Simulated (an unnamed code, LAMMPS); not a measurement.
# Glassy 45SiO2-29Al2O3-13K2O-13BaO (mol %) (131 atoms): a short ab initio trajectory

How do the atoms of glassy 45SiO2-29Al2O3-13K2O-13BaO (mol %) (131 atoms) move, and what local order do they keep?

Calculated with the unnamed code; Kohn-Sham DFT, RPBE, PAW (set soft_2), plane waves.

**1. The structure**

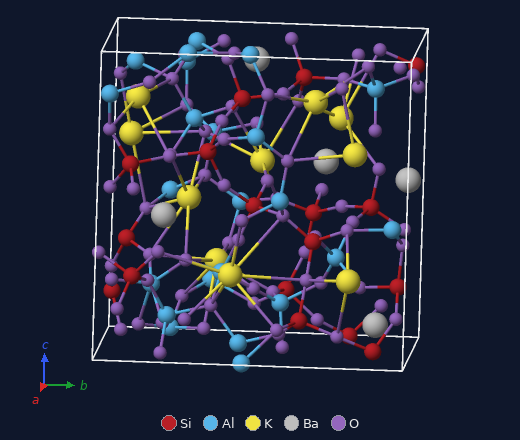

Start, viewed slightly off an axis; silicon red, aluminium blue, potassium yellow, barium light grey, oxygen purple. Bonds to atoms that aren't drawn are left out. Some periodic images of atoms are drawn too.

The cell holds 131 atoms: 17 Si, 22 Al, 10 K, 5 Ba and 77 O. Its edges and angles: a = 12.185 Å, b = 12.185 Å, c = 12.185 Å, α = 90.0°, β = 90.0°, γ = 90.0°. 131 atoms (17 Si, 22 Al, 10 K, 5 Ba, 77 O) placed at random at 3.01 g/cm³, melted at 4000 K for 10 ps at fixed volume with the Morse and Coulomb pair potential with partial charges (Pedone, Malavasi, Menziani, Cormack and Segre, J. Phys. Chem. B 110, 11780 (2006)). Quenched from 4000 K to 300 K at 50 K/ps and fixed volume, held 10 ps at zero pressure.

What the set-up can't give: The quench rate of 50 K/ps is many orders above laboratory rates, so the cell is likely richer in defects and strain than a real sample. The network of bonds at the start is that of the classical potential that made the cell, and needn't be the one that DFT or experiment would give. Sampling is at Γ alone, for a cell whose shortest periodic width is 12 Å. The levels lack spin–orbit coupling, which is large for the heavy elements here.

**2. The classical run that made the cell**

A classical potential supplies the starting structure, since it reaches far longer times than DFT.

This step: classical MD, Morse and Coulomb pair potential with partial charges (Pedone, Malavasi, Menziani, Cormack and Segre, J. Phys. Chem. B 110, 11780 (2006)) (LAMMPS 22 Jul 2025 - Update 4).

The input, in.lmp:

```
# melt-quench of Si17Al22K10Ba5O77
units metal
atom_style charge
boundary p p p
region box block 0 12.3091 0 12.3091 0 12.3091
create_box 5 box
mass 1 28.0850   # Si
mass 2 26.9815   # Al
mass 3 39.0983   # K
mass 4 137.3270   # Ba
mass 5 15.9990   # O
create_atoms 1 random 17 442335 NULL overlap 1.5 maxtry 2000
create_atoms 2 random 22 442342 NULL overlap 1.5 maxtry 2000
create_atoms 3 random 10 442349 NULL overlap 1.5 maxtry 2000
create_atoms 4 random 5 442356 NULL overlap 1.5 maxtry 2000
create_atoms 5 random 77 442363 NULL overlap 1.5 maxtry 2000
pair_style hybrid/overlay pedone 5.5 coul/long 8.0
pair_coeff * * coul/long
pair_coeff 1 5 pedone 0.340554 2.006700 2.100000 1   # Si-O
pair_coeff 2 5 pedone 0.361581 1.900442 2.164818 0.9   # Al-O
pair_coeff 3 5 pedone 0.011612 2.062605 3.305308 5   # K-O
pair_coeff 4 5 pedone 0.065011 1.547596 3.393410 5   # Ba-O
pair_coeff 5 5 pedone 0.042395 1.379316 3.618701 22   # O-O
set type 1 charge 2.4
set type 2 charge 1.8
set type 3 charge 0.6
set type 4 charge 1.2
set type 5 charge -1.2
kspace_style pppm 1.0e-4
neigh_modify delay 0 every 1 check yes
thermo_style custom step time temp pe press density
thermo_modify norm yes
timestep 0.002
thermo 100
# [... 15 lines left out ...]
fix md all nvt temp 4000 300 0.2
run 37000 post no
unfix md
thermo 1666
fix md all npt temp 300 300 0.2 iso 0 0 2
run 5000 post no
unfix md
write_dump all custom glass.dump id type xs ys zs modify sort id
```

Command:

```
> lmp -in in.lmp -log none -nocite
```

Numbers of over 12 decimals in the logs are rounded to 6 here.

Output:

```text
LAMMPS (22 Jul 2025 - Update 4)
Created orthogonal box = (0 0 0) to (12.3091 12.3091 12.3091)
Created 17 atoms
Created 22 atoms
Created 10 atoms
Created 5 atoms
Created 77 atoms
PPPM initialization ...
  G vector (1/distance) = 0.37106472
  grid = 12 12 12
  estimated relative force accuracy = 8.7548146e-05
   Step          Time           Temp          PotEng         Press         Density
         0   0              0             -2.5596142      642891.18      3.0099636
        97   0.194          0             -13.386285     -18282.814      3.0099636
Minimization stats:
  Stopping criterion = energy tolerance
  Energy initial, next-to-last, final =
     -2.55961421691782  -13.3854387010452  -13.3862847324091
  Force two-norm initial, final = 323.63493 2.2699756
  Iterations, force evaluations = 97 128
   Step          Time           Temp          PotEng         Press         Density
         0   0              4000          -13.386285      20212.528      3.0099636
       500   1              2054.8073     -13.157352      9605.2067      3.0099636
      1000   2              2237.0657     -13.166617      19786.463      3.0099636
   Step          Time           Temp          PotEng         Press         Density
      1000   2              2237.0657     -13.166617      19786.463      3.0099636
      1666   3.332          4225.9805     -12.782865      47950.269      3.0099636
      2499   4.998          4068.2022     -12.897206      48928.973      3.0099636
      3332   6.664          3564.1661     -12.835211      37844.35       3.0099636
      4165   8.33           4285.1473     -12.894954      23316.702      3.0099636
      4998   9.996          3998.2773     -12.874145      48550.949      3.0099636
      5831   11.662         3965.0269     -12.770912      58702.176      3.0099636
[... 1 line left out ...]
   Step          Time           Temp          PotEng         Press         Density
[... 12 lines left out ...]
   Step          Time           Temp          PotEng         Press         Density
[... 1 line left out ...]
     43316   86.632         336.20229     -13.459164      9532.2864      3.095098
     44982   89.964         315.90768     -13.462626      2178.657       3.1219407
     46648   93.296         269.86464     -13.464755     -7459.1335      3.1097451
     48000   96             320.63377     -13.459023     -1107.234       3.1031516
```

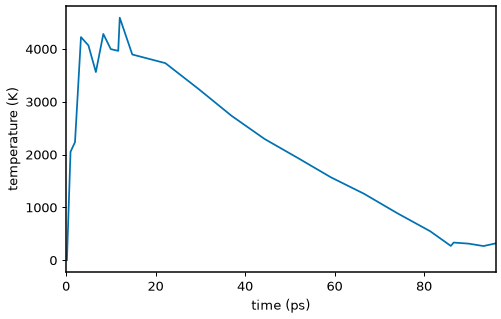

Temperature, plotted against time.

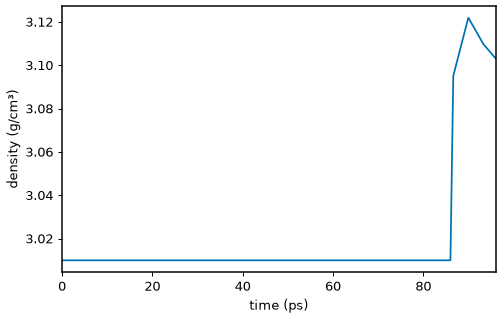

Density, plotted against time.

**3. Dynamics started at 400 K**

Without a thermostat the total energy must stay constant, which tests forces and time step. The time step is 1.0 fs.

The input, input.yaml:

```yaml
crystal:
  lattice:
    - [12.18463, 0.0, 0.0]
    - [0.0, 12.18463, 0.0]
    - [0.0, 0.0, 12.18463]
  atoms:
    - { symbol: Si, position: [0.16733, 0.97509, 0.8971] }
    - { symbol: Si, position: [0.67081, 0.48997, 0.48121] }
    - { symbol: Si, position: [0.78192, 0.34192, 0.66376] }
    - { symbol: Si, position: [0.14194, 0.57425, 0.15512] }
    - { symbol: Si, position: [0.73962, 0.686, 0.37937] }
    - { symbol: Si, position: [0.7676, 0.89134, 0.03356] }
    - { symbol: Si, position: [0.85663, 0.09692, 0.62316] }
    - { symbol: Si, position: [0.07522, 0.77909, 0.00463] }
    - { symbol: Si, position: [0.31236, 0.84894, 0.44968] }
    - { symbol: Si, position: [0.62355, 0.95934, 0.22977] }
    - { symbol: Si, position: [0.12763, 0.65552, 0.40505] }
    - { symbol: Si, position: [0.06909, 0.0105, 0.124] }
    - { symbol: Si, position: [0.24147, 0.06092, 0.31506] }
    - { symbol: Si, position: [0.45687, 0.62878, 0.87919] }
    - { symbol: Si, position: [0.88582, 0.11344, 0.26465] }
    - { symbol: Si, position: [0.58018, 0.43734, 0.81694] }
    - { symbol: Si, position: [0.8036, 0.65208, 0.12844] }
    - { symbol: Al, position: [0.05748, 0.32854, 0.1714] }
    - { symbol: Al, position: [0.9839, 0.50537, 0.7386] }
    - { symbol: Al, position: [0.92855, 0.02771, 0.85636] }
    - { symbol: Al, position: [0.08552, 0.41764, 0.4295] }
    - { symbol: Al, position: [0.49956, 0.74986, 0.30389] }
    - { symbol: Al, position: [0.41202, 0.2771, 0.72937] }
    - { symbol: Al, position: [0.07331, 0.23042, 0.87551] }
    - { symbol: Al, position: [0.89009, 0.27399, 0.99204] }
    - { symbol: Al, position: [0.25947, 0.21071, 0.03292] }
    - { symbol: Al, position: [0.45402, 0.15526, 0.19404] }
    - { symbol: Al, position: [0.68742, 0.21967, 0.11932] }
    - { symbol: Al, position: [0.6865, 0.45309, 0.03652] }
    - { symbol: Al, position: [0.04107, 0.18798, 0.45375] }
    - { symbol: Al, position: [0.56741, 0.38658, 0.25153] }
    - { symbol: Al, position: [0.40061, 0.08114, 0.90707] }
    [... 93 atom lines left out ...]
    - { symbol: O, position: [0.00931, 0.67404, 0.46756] }
    - { symbol: O, position: [0.60726, 0.68697, 0.3803] }
    - { symbol: O, position: [0.64451, 0.44194, 0.36607] }
    - { symbol: O, position: [0.44684, 0.20349, 0.85865] }
    - { symbol: O, position: [0.93322, 0.2895, 0.13484] }
    - { symbol: O, position: [0.86212, 0.02717, 0.7345] }
kpoints:
  mp_grid: { grid: [1, 1, 1] }
hamiltonian:
  xc: rpbe
scf:
  occupations: { method: fixed }
output:
  forces: true
  stress: true
md:
  timestep: 1.0
  n_steps: 104
  ensemble: nve
  temperature: 400
  initial_velocities: maxwell_boltzmann
  seed: 1256
```

Command:

```
> dft run input.yaml --threads 4 --pin off --max-ram 8192MiB --backend cpu --events-out ev --progress --plain --runs-dir out
```

Output:

```text
Warning: md: disabling space-group detection — thermal motion breaks the input geometry's symmetry, so no spatial operation reduces the k-mesh or symmetrises the density; time reversal is kept, so that k and −k are solved as one point where they differ and the mesh holds both, and exact exchange and, on two spinor components, a DFT+U term hold to it where the run has them: [...]
Warning: output.stress: scf.convergence.dr2_threshold = 1e-7 eV (the SCF's general default) is looser than the 1.08e-8 eV advised for a printed stress (1e-10 eV for each atom of the cell: 131, of which 108 are counted). What an SCF threshold leaves in a stress goes as its square root, and in the free energy as the threshold itself, and one threshold admits the most on a small cell: [...]
Engine: dft, x86_64-unknown-linux-gnu
Pseudopotentials: kind: paw
Pseudopotential: Si, paw, valence charge 4, recommended cutoff 420 eV (normal), Si.paw
Pseudopotential: Al, paw, valence charge 3, recommended cutoff 420 eV (normal), Al.paw
Pseudopotential: K, paw, valence charge 9, recommended cutoff 420 eV (normal), K.paw
Pseudopotential: Ba, paw, valence charge 10, recommended cutoff 420 eV (normal), Ba.paw
Pseudopotential: O, paw, valence charge 6, recommended cutoff 420 eV (normal), O.paw
Functional definition: RPBE
  parameter kappa = 0.804
  parameter beta = 0.066725
  exchange = rpbe_x(kappa = kappa, mu = beta*pi^2/3)
  correlation = pbe_c(beta = beta)
Crystal: 131 atoms, lattice volume = 1808.994 Å³
Basis set: ecut = 420 eV, 35513 PW (Γ), exchange–correlation on 180×180×180 points (8 copies of the dense FFT grid, shifted against one another)
Bands: 499, of which v1, the nominal top of the filled ones, is band 368 counted from 1 (367 counted from 0)
Symmetry: 1 space group operations
k-points: 1
Non-local potential: Si, projectors of the file, l = 0: 2, l = 1: 2, l = 2: 2
Non-local potential: Al, projectors of the file, l = 0: 2, l = 1: 2, l = 2: 1
Non-local potential: K, projectors of the file, l = 0: 3, l = 1: 2, l = 2: 2
Non-local potential: Ba, projectors of the file, l = 0: 3, l = 1: 2, l = 2: 2, l = 3: 2
Non-local potential: O, projectors of the file, l = 0: 2, l = 1: 2, l = 2: 1
PAW form: soft (Blöchl's): semilocal exchange-correlation on the pseudo side does not see the compensation charge
PAW frozen core: Si, regenerated for the run's functional, and the local potential with it (the file was generated under x = pbe(κ = 0.804, μ = 0.219515), c = pbe(β = 0.066725))
PAW frozen core: Al, regenerated for the run's functional, and the local potential with it (the file was generated under x = pbe(κ = 0.804, μ = 0.219515), c = pbe(β = 0.066725))
PAW frozen core: K, regenerated for the run's functional, and the local potential with it (the file was generated under x = pbe(κ = 0.804, μ = 0.219515), c = pbe(β = 0.066725))
PAW frozen core: Ba, regenerated for the run's functional, and the local potential with it (the file was generated under x = pbe(κ = 0.804, μ = 0.219515), c = pbe(β = 0.066725))
PAW frozen core: O, regenerated for the run's functional, and the local potential with it (the file was generated under x = pbe(κ = 0.804, μ = 0.219515), c = pbe(β = 0.066725))
PAW one-centre angular grid: Si, 110 points (default); XC on 64 Gauss nodes
PAW one-centre angular grid: Al, 110 points (default); XC on 64 Gauss nodes
PAW one-centre angular grid: K, 110 points (default); XC on 64 Gauss nodes
PAW one-centre angular grid: Ba, 194 points (default); XC on 64 Gauss nodes
PAW one-centre angular grid: O, 110 points (default); XC on 64 Gauss nodes
Initial density: superposition of atomic densities (neutral atoms: chi_scale 0, normalization atom), corrected by the library's trained network
Initial wavefunctions: pseudopotential atomic-orbital guess
Functional: x = rpbe, c = pbe(β = 0.066725)
SCF iter   1: F=—  HF=-111943.824664 eV  |F-HF|=—  |Δ(HF+E_count)|=         —  Δρ=4.53e-3  dr2=4.83e-1  ethr=1.77e-3  ⟨swp⟩=7.0  Hψ=1735  notcnv=0  defer=128
preconditioner: auto → Resta (q_TF=auto, 2.349 Å⁻¹)  ε∞=3.2  [insulator: Δε(μ)=2.998 eV  Ē_g=15.635 eV  n_scr=388 (ndim 8)  ℏωp=23.2 eV  f_vac=0.090  ε∞_Penn≈3.2]
SCF iter   2: F=—  HF=-111943.756251 eV  |F-HF|=—  |Δ(HF+E_count)|=   6.84e-2  Δρ=2.32e-3  dr2=8.08e-2  ethr=6.56e-5  ⟨swp⟩=3.0  Hψ=795  notcnv=0  defer=129
SCF iter   3: F=—  HF=-111943.756367 eV  |F-HF|=—  |Δ(HF+E_count)|=   1.16e-4  Δρ=9.99e-4  dr2=2.63e-2  ethr=1.10e-5  ⟨swp⟩=4.0  Hψ=657  notcnv=0  defer=113
automatic band count: iteration 3 solves 483 bands in place of 499: the levels show a gap, and the empty bands left out lie too high to hold charge; the band table lists the bands solved (type scf.n_extra_bands for more)
SCF iter   4: F=—  HF=-111943.757134 eV  |F-HF|=—  |Δ(HF+E_count)|=   7.67e-4  Δρ=5.44e-4  dr2=5.26e-3  ethr=3.58e-6  ⟨swp⟩=4.0  Hψ=655  notcnv=0  defer=113
SCF iter   5: F=—  HF=-111943.756733 eV  |F-HF|=—  |Δ(HF+E_count)|=   4.01e-4  Δρ=1.92e-4  dr2=6.64e-4  ethr=7.14e-7  ⟨swp⟩=3.0  Hψ=655  notcnv=0  defer=113
SCF iter   6: F=—  HF=-111943.757151 eV  |F-HF|=—  |Δ(HF+E_count)|=   4.18e-4  Δρ=9.61e-5  dr2=1.43e-4  ethr=9.03e-8  ⟨swp⟩=2.0  Hψ=667  notcnv=0  defer=113
[...]
md step    11: t =    11.00 fs  T =   639.3 K  F+E_penalty+E_count = -111947.79915356 eV  E_kin = 10.741836 eV  conserved = -111937.05731781 eV  P_inst = 7.9980 GPa  (4 SCF iters)
md step    12: t =    12.00 fs  T =   642.3 K  F+E_penalty+E_count = -111947.84827457 eV  E_kin = 10.792977 eV  conserved = -111937.05529746 eV  P_inst = 7.6210 GPa  (4 SCF iters)
md step    13: t =    13.00 fs  T =   642.9 K  F+E_penalty+E_count = -111947.85701360 eV  E_kin = 10.803464 eV  conserved = -111937.05355009 eV  P_inst = 7.2439 GPa  (4 SCF iters)
md step    14: t =    14.00 fs  T =   642.6 K  F+E_penalty+E_count = -111947.85052717 eV  E_kin = 10.798193 eV  conserved = -111937.05233455 eV  P_inst = 6.8656 GPa  (4 SCF iters)
md step    15: t =    15.00 fs  T =   642.4 K  F+E_penalty+E_count = -111947.84594643 eV  E_kin = 10.794186 eV  conserved = -111937.05176091 eV  P_inst = 6.4866 GPa  (4 SCF iters)
md step    16: t =    16.00 fs  T =   642.6 K  F+E_penalty+E_count = -111947.85059144 eV  E_kin = 10.798798 eV  conserved = -111937.05179351 eV  P_inst = 6.1091 GPa  (3 SCF iters)
md step    17: t =    17.00 fs  T =   643.3 K  F+E_penalty+E_count = -111947.86241650 eV  E_kin = 10.810124 eV  conserved = -111937.05229202 eV  P_inst = 5.7372 GPa  (4 SCF iters)
md step    18: t =    18.00 fs  T =   643.8 K  F+E_penalty+E_count = -111947.87206747 eV  E_kin = 10.818997 eV  conserved = -111937.05307051 eV  P_inst = 5.3766 GPa  (3 SCF iters)
md step    19: t =    19.00 fs  T =   643.4 K  F+E_penalty+E_count = -111947.86573805 eV  E_kin = 10.811795 eV  conserved = -111937.05394321 eV  P_inst = 5.0336 GPa  (4 SCF iters)
md step    20: t =    20.00 fs  T =   641.1 K  F+E_penalty+E_count = -111947.82813347 eV  E_kin = 10.773388 eV  conserved = -111937.05474572 eV  P_inst = 4.7147 GPa  (9 SCF iters)
md step    21: t =    21.00 fs  T =   636.2 K  F+E_penalty+E_count = -111947.74516191 eV  E_kin = 10.689823 eV  conserved = -111937.05533864 eV  P_inst = 4.4260 GPa  (4 SCF iters)
md step    22: t =    22.00 fs  T =   627.9 K  F+E_penalty+E_count = -111947.60628305 eV  E_kin = 10.550686 eV  conserved = -111937.05559745 eV  P_inst = 4.1719 GPa  (4 SCF iters)
md step    23: t =    23.00 fs  T =   616.0 K  F+E_penalty+E_count = -111947.40654582 eV  E_kin = 10.351130 eV  conserved = -111937.05541625 eV  P_inst = 3.9554 GPa  (4 SCF iters)
[...]
md step    97: t =    97.00 fs  T =   544.1 K  F+E_penalty+E_count = -111946.19419056 eV  E_kin = 9.143692 eV  conserved = -111937.05049863 eV  P_inst = 4.6917 GPa  (4 SCF iters)
md step    98: t =    98.00 fs  T =   543.0 K  F+E_penalty+E_count = -111946.17400167 eV  E_kin = 9.123784 eV  conserved = -111937.05021781 eV  P_inst = 4.7050 GPa  (4 SCF iters)
md step    99: t =    99.00 fs  T =   543.9 K  F+E_penalty+E_count = -111946.18949650 eV  E_kin = 9.139467 eV  conserved = -111937.05002954 eV  P_inst = 4.7147 GPa  (3 SCF iters)
md step   100: t =   100.00 fs  T =   547.2 K  F+E_penalty+E_count = -111946.24422350 eV  E_kin = 9.194214 eV  conserved = -111937.05000904 eV  P_inst = 4.7180 GPa  (9 SCF iters)
md step   101: t =   101.00 fs  T =   552.8 K  F+E_penalty+E_count = -111946.33871885 eV  E_kin = 9.288466 eV  conserved = -111937.05025315 eV  P_inst = 4.7134 GPa  (4 SCF iters)
md step   102: t =   102.00 fs  T =   560.5 K  F+E_penalty+E_count = -111946.46902351 eV  E_kin = 9.418195 eV  conserved = -111937.05082859 eV  P_inst = 4.7003 GPa  (4 SCF iters)
md step   103: t =   103.00 fs  T =   569.8 K  F+E_penalty+E_count = -111946.62578191 eV  E_kin = 9.574076 eV  conserved = -111937.05170613 eV  P_inst = 4.6797 GPa  (4 SCF iters)
md step   104: t =   104.00 fs  T =   579.8 K  F+E_penalty+E_count = -111946.79478582 eV  E_kin = 9.742046 eV  conserved = -111937.05273953 eV  P_inst = 4.6538 GPa  (9 SCF iters)
SCF converged after 9 iterations
Free energy (F): -111946.794786 eV
Harris-Foulkes:  -111946.794786 eV  (|F-HF|=7.36e-9)
Internal energy: -111946.794786 eV  (E = F + TS)
E sigma→0 (E₀):  -111946.794786 eV
Fermi energy:    5.684505 eV
--- Per-component energies (eV) ---
  E_band       = -2409.630182
  E_kinetic    = 18446.455617
  E_local      = -42770.298301  (includes V_loc(G=0)·N_el)
  E_nonlocal   = 4629.844904
  E_hartree    = 15880.683247
  E_xc         = -9825.828617
  E_vxc        = -11147.340046  (∫ρ·V_xc dr)
  E_paw        = -65460.024450  (= ΣΔE_a)
  E_vpaw       = -3329.848623  (= ΣTr[D̂ρ^β])
  E_aug_tail   = 0.191496  (compensation charges beyond the density's cutoff)
  E_ewald      = -32844.679029
  E_core_change = -3.139653  (= ΣΔE_core)
  E_smearing   = -0.000000  (= −TS)
  E_closure    = -0.000000  (closes the sum)
  Σ components = -111946.794786   (vs F -111946.794786, Δ=0.00e0)
--- Forces (eV/Å), atoms counted from 1 ---
  atom   1  Si     3.51999797    -2.09668421     2.48671964
  atom   2  Si     2.09290345     0.16752879    -0.77561546
  atom   3  Si    -1.36095742     2.06666369     0.62409518
  atom   4  Si     0.07484750     1.12528278     0.75147455
  atom   5  Si     0.43289331    -1.28874316     1.57593797
  atom   6  Si     0.19319813     2.54052709    -3.22373342
  atom   7  Si     3.23418808     1.07855518    -0.09314679
  atom   8  Si     0.11070547     1.54222474     0.08191558
  atom   9  Si    -0.53960992     0.09821214     0.41198966
  atom  10  Si    -0.36308553    -0.94756006     0.97806139
  atom  11  Si     1.18325813     3.15838440    -0.50878348
  atom  12  Si     1.25372973     2.17717969     1.29452958
  atom  13  Si     0.25171668     1.22002222     0.75577217
  atom  14  Si    -0.73045805     0.00537912     1.56224733
[...]
atom 130  O      0.77247642    -0.31407294     0.50659405
  atom 131  O     -0.52196433    -0.02303896     0.01623333
  max |Σ_I F_I| component: 5.88e-5 eV/Å
--- Stress (GPa, compression-positive) ---
        3.155304      -0.503319       0.995375
       -0.503328       6.072827      -1.377672
        0.995380      -1.377661       2.994245
  P = ⅓ Tr σ = 4.0741 GPa (40.741 kbar)
--- MD trajectory: 104 steps, t = 0.0 → 104.0 fs ---
  final state: T = 579.8 K   F+E_penalty+E_count = -111946.79478582 eV   E_kin = 9.742046 eV
  conserved energy: peak-to-peak 2.129e-2 eV (1.625e-4 eV/atom) over 104.0 fs
```

Wall time 33 min (4 threads of AMD EPYC 7R43, shared host); peak memory 2.8 GiB.

In the SCF lines HF is the Harris–Foulkes energy and dr2 the Hartree energy of the density residual, in eV; the loop may stop once dr2 is under the threshold and the program's other checks hold. Hψ counts applications of the Hamiltonian.

The program notes that the SCF threshold is loose for the stress and it switched symmetry off.

[end of part 1 of 3]

[Logs are printed without paths, hosts, clocks, repeated set-up lines and the standing remarks that a program may print on its own settings, such as how far it seeks lower states.]

[Hosts, paths, dates, database ids (printed as entryN), source tags and the programs' standing remarks are cut or masked in the printed files.]
